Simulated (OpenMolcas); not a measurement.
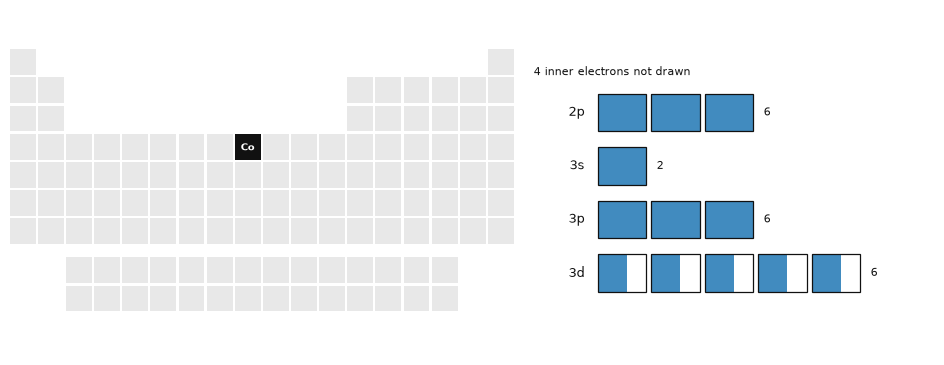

Left, the place of cobalt in the periodic table; right, the outer shells of the leading configuration of the lowest level: a box for each of the 2l + 1 orbitals, shaded by the share of the shell that is filled, with the electron count at the right.

# Co³⁺: multiconfigurational calculation (part 1 of 2)

Co³⁺, among 5 point charges of −1 e at 2.06 Å, trigonal bipyramid (D3h), axial distortion 0.97, whose field is part of the energies. Computed at this level: state-averaged CASSCF, active space 6 electrons in the shell 3d, basis ANO-RCC-VDZP, DKH2 scalar Hamiltonian, spin-orbit coupling by RASSI with atomic mean-field integrals (OpenMolcas).

Input:
```
&GATEWAY
Coord
1

Co 0.0 0.0 0.0
Basis=ANO-RCC-VDZP
Group=NoSym
NoMove
AngMom=0.0 0.0 0.0
AMFI
XField
5 Angstrom 0
2.060000 0.000000 0.000000 -1.000000
-1.030000 1.784012 0.000000 -1.000000
-1.030000 -1.784012 0.000000 -1.000000
0.000000 0.000000 1.998200 -1.000000
0.000000 0.000000 -1.998200 -1.000000
&SEWARD
&RASSCF
FileOrb=start.orb
Symmetry=1
Spin=5
nActEl=6 0 0
Inactive=9
Ras2=5
CIRoot=5 5 1
SDav=5
CIMx=300
Iter=120 100
PrWF=0.3
OrbListing=Nothing
MaxOrb=0
>>> COPY $Project.JobIph JOB001
&RASSCF
FileOrb=start.orb
Symmetry=1
Spin=3
nActEl=6 0 0
Inactive=9
Ras2=5
CIRoot=45 45 1
SDav=45
CIMx=300
Iter=120 100
PrWF=0.3
OrbListing=Nothing
MaxOrb=0
>>> COPY $Project.JobIph JOB002
&RASSCF
FileOrb=start.orb
Symmetry=1
Spin=1
nActEl=6 0 0
Inactive=9
Ras2=5
CIRoot=50 50 1
SDav=50
CIMx=300
Iter=120 100
PrWF=0.3
OrbListing=Nothing
MaxOrb=0
>>> COPY $Project.JobIph JOB003
&RASSI
NrOfJobIphs=3 5 45 50
1 2 3 4 5
1 2 3 4 5 6 7 8 9 10 11 12 13 14 15 16 17 18 19 20 21 22 23 24 25 26 27
28 29 30 31 32 33 34 35 36 37 38 39 40 41 42 43 44 45
1 2 3 4 5 6 7 8 9 10 11 12 13 14 15 16 17 18 19 20 21 22 23 24 25 26 27
28 29 30 31 32 33 34 35 36 37 38 39 40 41 42 43 44 45 46 47 48 49 50
IphNames
JOB001
JOB002
JOB003
EJob
SpinOrbit
DIPRint=1.0
SOCoupling=1000.0
Subsets=2
Property=9
'ANGMOM' 1 'ANGMOM' 2 'ANGMOM' 3 'MLTPL  1' 1 'MLTPL  1' 2 'MLTPL  1' 3
'AMFI' 1 'AMFI' 2 'AMFI' 3
SOProperty=3
'ANGMOM' 1 'ANGMOM' 2 'ANGMOM' 3
```

The file start.orb holds starting orbitals from an earlier step. A driver script formed the levels outside the program, from RASSI's spin-orbit matrix and the active-space energies, averaged over the components of each term or state.

Hardware: 1 CPU thread, shared host.

Launched with:
```bash
OMP_NUM_THREADS=1 MOLCAS_MEM=1689 MOLCAS_PROJECT=a pymolcas a.inp > a.log  # once for each step of the input, in one work folder
```

The program's output (extracts):
```
--- SEWARD ---
Basis set label: CO.ANO-RCC...5S4P2D1F.

      Electronic valence basis set:
      ------------------
      Associated Effective Charge  27.000000 au
      Associated Actual Charge     27.000000 au
      Nuclear Model: Point charge

      Shell  nPrim  nBasis  Cartesian Spherical Contaminant
         s      21       5        X
         p      15       4        X
         d      10       2                 X
         f       6       1                 X
                  Relativistic Douglas-Kroll-Hess integrals:
                    - DKH order of Hamiltonian: 2
                    - DKH order of Properties : 0
                  Atomic mean-field integrals
--- RASSCF ---
Wave function specifications:
      -----------------------------

      Number of closed shell electrons          18
      Number of electrons in active shells       6
      Max number of holes in RAS1 space          0
      Max nr of electrons in RAS3 space          0
      Number of inactive orbitals                9
      Number of active orbitals                  5
      Number of secondary orbitals              20
      Spin quantum number                      2.0
      State symmetry                             1
Orbital specifications:
      -----------------------

      Symmetry species                           1
                                                 a
      Frozen orbitals                            0
      Inactive orbitals                          9
      Active orbitals                            5
      RAS1 orbitals                              0
      RAS2 orbitals                              5
      RAS3 orbitals                              0
      Secondary orbitals                        20
      Deleted orbitals                           0
      Number of basis functions                 34
      Number of CSFs                             5
      Number of root(s) required                 5
      Iter CI   SX   CI       RASSCF       Energy    max ROT     max BLB   max BLB  Level Ln srch  Step   QN
          iter iter root      energy       change     param      element    value   shift minimum  type update
 Nr of preliminary CI iterations:   1
      Total energies have been shifted. Add                -1000.00 au
        1   1    6    0  -393.40899383    0.00E+00  -1.73E-01*  12  25 1  4.99E-01*  0.00   0.00    SX    NO
        2   1    7    0  -393.69025041   -2.81E-01*  7.17E-02    7  20 1  3.53E-01*  0.00   0.00    SX    NO
        3   1    6    0  -393.72139933   -3.11E-02*  5.55E-02    9  22 1 -1.65E-01*  0.00   0.00    SX    NO
        4   1    6    0  -393.73560004   -1.42E-02*  3.73E-02    7  20 1  1.23E-01*  0.00   0.00    SX    NO
        5   1    6    0  -393.74086545   -5.27E-03*  1.46E-02    9  22 1 -8.41E-02*  0.00   0.58    LS   YES
        6   1    5    0  -393.74668532   -5.82E-03* -1.42E-03   11  24 1  4.43E-03*  0.00   1.07    QN   YES
        7   1    4    0  -393.74671708   -3.18E-05*  4.10E-05    8  21 1  5.24E-04*  0.00   1.00    QN   YES
        8   1    4    0  -393.74671719   -1.14E-07* -1.77E-05    7  20 1  6.56E-05   0.00   1.12    QN   YES
        9   1    3    0  -393.74671719   -2.02E-09  -7.83E-06   12  16 1  7.73E-06   0.00   0.90    QN   YES
      Convergence after  9 iterations
       10   1    3    0  -393.74671719   -6.46E-11  -7.83E-06   12  16 1 -1.57E-06   0.00   0.90    QN   YES
      Natural orbitals and occupation numbers for root  1
      sym 1:   1.000000   2.000000   1.000000   1.000000   1.000000
      Natural orbitals and occupation numbers for root  2
      sym 1:   2.000000   1.000000   1.000000   1.000000   1.000000
      Natural orbitals and occupation numbers for root  3
      sym 1:   1.000000   1.000000   1.000000   2.000000   1.000000
::    RASSCF root number  1 Total energy:  -1393.75024946
::    RASSCF root number  2 Total energy:  -1393.75024946
::    RASSCF root number  3 Total energy:  -1393.74745682
::    RASSCF root number  4 Total energy:  -1393.74745682
::    RASSCF root number  5 Total energy:  -1393.73817340
--- RASSCF ---
Wave function specifications:
      -----------------------------

      Number of closed shell electrons          18
      Number of electrons in active shells       6
      Max number of holes in RAS1 space          0
      Max nr of electrons in RAS3 space          0
      Number of inactive orbitals                9
      Number of active orbitals                  5
      Number of secondary orbitals              20
      Spin quantum number                      1.0
      State symmetry                             1
Orbital specifications:
      -----------------------

      Symmetry species                           1
                                                 a
      Frozen orbitals                            0
      Inactive orbitals                          9
      Active orbitals                            5
      RAS1 orbitals                              0
      RAS2 orbitals                              5
      RAS3 orbitals                              0
      Secondary orbitals                        20
      Deleted orbitals                           0
      Number of basis functions                 34
      Number of CSFs                            45
      Number of root(s) required                45
      Iter CI   SX   CI       RASSCF       Energy    max ROT     max BLB   max BLB  Level Ln srch  Step   QN
          iter iter root      energy       change     param      element    value   shift minimum  type update
 Nr of preliminary CI iterations:   1
      Total energies have been shifted. Add                -1000.00 au
        1   1    6    0  -393.56748188    0.00E+00   1.03E-02   12  25 1 -2.16E-02*  0.00   0.00    SX    NO
        2   1    6    0  -393.56802038   -5.38E-04* -5.32E-03    9  22 1 -2.11E-02*  0.00   0.00    SX    NO
        3   1    6    0  -393.56814903   -1.29E-04* -4.14E-03    9  22 1  1.24E-02*  0.00   0.00    SX    NO
        4   1    6    0  -393.56821185   -6.28E-05* -2.96E-03    9  22 1 -9.37E-03*  0.00   0.00    SX    NO
        5   1    6    0  -393.56824517   -3.33E-05* -1.23E-03    9  22 1  6.72E-03*  0.00   0.58    LS   YES
        6   1    4    0  -393.56828142   -3.63E-05*  9.46E-06   10  23 1 -3.03E-05   0.00   1.01    QN   YES
        7   1    3    0  -393.56828142   -1.53E-09   4.50E-07    8  21 1 -3.10E-06   0.00   1.03    QN   YES
      Convergence after  7 iterations
        8   1    3    0  -393.56828142   -6.14E-12   4.50E-07    7  20 1 -4.63E-07   0.00   1.03    QN   YES
      Natural orbitals and occupation numbers for root  1
      sym 1:   1.185131   1.568167   0.493403   1.568167   1.185131
      Natural orbitals and occupation numbers for root  2
      sym 1:   1.135515   1.260708   0.758320   1.597142   1.248316
      Natural orbitals and occupation numbers for root  3
      sym 1:   1.261198   1.597142   0.758333   1.135515   1.247813
::    RASSCF root number  1 Total energy:  -1393.63507656
::    RASSCF root number  2 Total energy:  -1393.63366684
::    RASSCF root number  3 Total energy:  -1393.63366684
::    RASSCF root number  4 Total energy:  -1393.63126242
::    RASSCF root number  5 Total energy:  -1393.63126242
::    RASSCF root number  6 Total energy:  -1393.63120414
::    RASSCF root number  7 Total energy:  -1393.63120414
::    RASSCF root number  8 Total energy:  -1393.63035201
::    RASSCF root number  9 Total energy:  -1393.63034461
::    RASSCF root number 10 Total energy:  -1393.62825211
::    RASSCF root number 11 Total energy:  -1393.62825211
::    RASSCF root number 12 Total energy:  -1393.62045754
::    RASSCF root number 13 Total energy:  -1393.61736777
::    RASSCF root number 14 Total energy:  -1393.61736777
::    RASSCF root number 15 Total energy:  -1393.61307975
::    RASSCF root number 16 Total energy:  -1393.61307975
::    RASSCF root number 17 Total energy:  -1393.61284702
::    RASSCF root number 18 Total energy:  -1393.61283423
::    RASSCF root number 19 Total energy:  -1393.61192598
::    RASSCF root number 20 Total energy:  -1393.61192598
::    RASSCF root number 21 Total energy:  -1393.61014398
::    RASSCF root number 22 Total energy:  -1393.60208207
::    RASSCF root number 23 Total energy:  -1393.60206731
::    RASSCF root number 24 Total energy:  -1393.60098833
::    RASSCF root number 25 Total energy:  -1393.60098833
::    RASSCF root number 26 Total energy:  -1393.59796573
::    RASSCF root number 27 Total energy:  -1393.59796573
::    RASSCF root number 28 Total energy:  -1393.59776310
::    RASSCF root number 29 Total energy:  -1393.59752908
::    RASSCF root number 30 Total energy:  -1393.59752908
--- RASSCF ---
Wave function specifications:
      -----------------------------

      Number of closed shell electrons          18
      Number of electrons in active shells       6
      Max number of holes in RAS1 space          0
      Max nr of electrons in RAS3 space          0
      Number of inactive orbitals                9
      Number of active orbitals                  5
      Number of secondary orbitals              20
      Spin quantum number                      0.0
      State symmetry                             1
Orbital specifications:
      -----------------------

      Symmetry species                           1
                                                 a
      Frozen orbitals                            0
      Inactive orbitals                          9
      Active orbitals                            5
      RAS1 orbitals                              0
      RAS2 orbitals                              5
      RAS3 orbitals                              0
      Secondary orbitals                        20
      Deleted orbitals                           0
      Number of basis functions                 34
      Number of CSFs                            50
      Number of root(s) required                50
      Iter CI   SX   CI       RASSCF       Energy    max ROT     max BLB   max BLB  Level Ln srch  Step   QN
          iter iter root      energy       change     param      element    value   shift minimum  type update
 Nr of preliminary CI iterations:   1
      Total energies have been shifted. Add                -1000.00 au
        1   1    5    0  -393.47946275    0.00E+00   4.30E-03   12  25 1 -9.15E-03*  0.00   0.00    SX    NO
        2   1    6    0  -393.47959664   -1.34E-04*  2.21E-03    9  22 1 -1.05E-02*  0.00   0.00    SX    NO
        3   1    6    0  -393.47962847   -3.18E-05*  1.73E-03    9  22 1  6.23E-03*  0.00   0.00    SX    NO
        4   1    5    0  -393.47964427   -1.58E-05* -1.24E-03    9  22 1 -4.72E-03*  0.00   0.00    SX    NO
        5   1    5    0  -393.47965264   -8.36E-06* -5.19E-04    9  22 1  3.39E-03*  0.00   0.58    LS   YES
        6   1    3    0  -393.47966189   -9.26E-06* -2.86E-06   12  25 1 -8.20E-06   0.00   1.00    QN   YES
        7   1    2    0  -393.47966189   -2.14E-10   2.33E-07    9  22 1 -2.01E-06   0.00   1.09    QN   YES
      Convergence after  7 iterations
        8   1    2    0  -393.47966189   -6.82E-12   2.33E-07    9  22 1 -8.56E-08   0.00   1.09    QN   YES
      Natural orbitals and occupation numbers for root  1
      sym 1:   0.288942   1.845463   1.009764   1.846067   1.009764
      Natural orbitals and occupation numbers for root  2
      sym 1:   0.288942   1.846067   1.009765   1.845463   1.009763
      Natural orbitals and occupation numbers for root  3
      sym 1:   1.424955   1.201260   0.747571   1.424955   1.201259
::    RASSCF root number  1 Total energy:  -1393.57737391
::    RASSCF root number  2 Total energy:  -1393.57737391
::    RASSCF root number  3 Total energy:  -1393.57588790
::    RASSCF root number  4 Total energy:  -1393.57587924
::    RASSCF root number  5 Total energy:  -1393.57481368
::    RASSCF root number  6 Total energy:  -1393.57427349
::    RASSCF root number  7 Total energy:  -1393.57427348
::    RASSCF root number  8 Total energy:  -1393.57421892
::    RASSCF root number  9 Total energy:  -1393.57421892
::    RASSCF root number 10 Total energy:  -1393.57293921
::    RASSCF root number 11 Total energy:  -1393.57293921
::    RASSCF root number 12 Total energy:  -1393.56618649
::    RASSCF root number 13 Total energy:  -1393.56618649
::    RASSCF root number 14 Total energy:  -1393.56462112
::    RASSCF root number 15 Total energy:  -1393.56462110
::    RASSCF root number 16 Total energy:  -1393.56316468
::    RASSCF root number 17 Total energy:  -1393.56242738
::    RASSCF root number 18 Total energy:  -1393.56242738
::    RASSCF root number 19 Total energy:  -1393.56069117
::    RASSCF root number 20 Total energy:  -1393.56069117
::    RASSCF root number 21 Total energy:  -1393.55955995
::    RASSCF root number 22 Total energy:  -1393.55955272
::    RASSCF root number 23 Total energy:  -1393.53313618
::    RASSCF root number 24 Total energy:  -1393.52146686
::    RASSCF root number 25 Total energy:  -1393.52146685
::    RASSCF root number 26 Total energy:  -1393.51494732
::    RASSCF root number 27 Total energy:  -1393.51461117
::    RASSCF root number 28 Total energy:  -1393.51461117
::    RASSCF root number 29 Total energy:  -1393.48453123
::    RASSCF root number 30 Total energy:  -1393.48343604
```

(Continued in part 2.) Outcome of the run: converged.

Run time: the OpenMolcas run behind this took 26 s of wall time on one thread (processor not recorded).
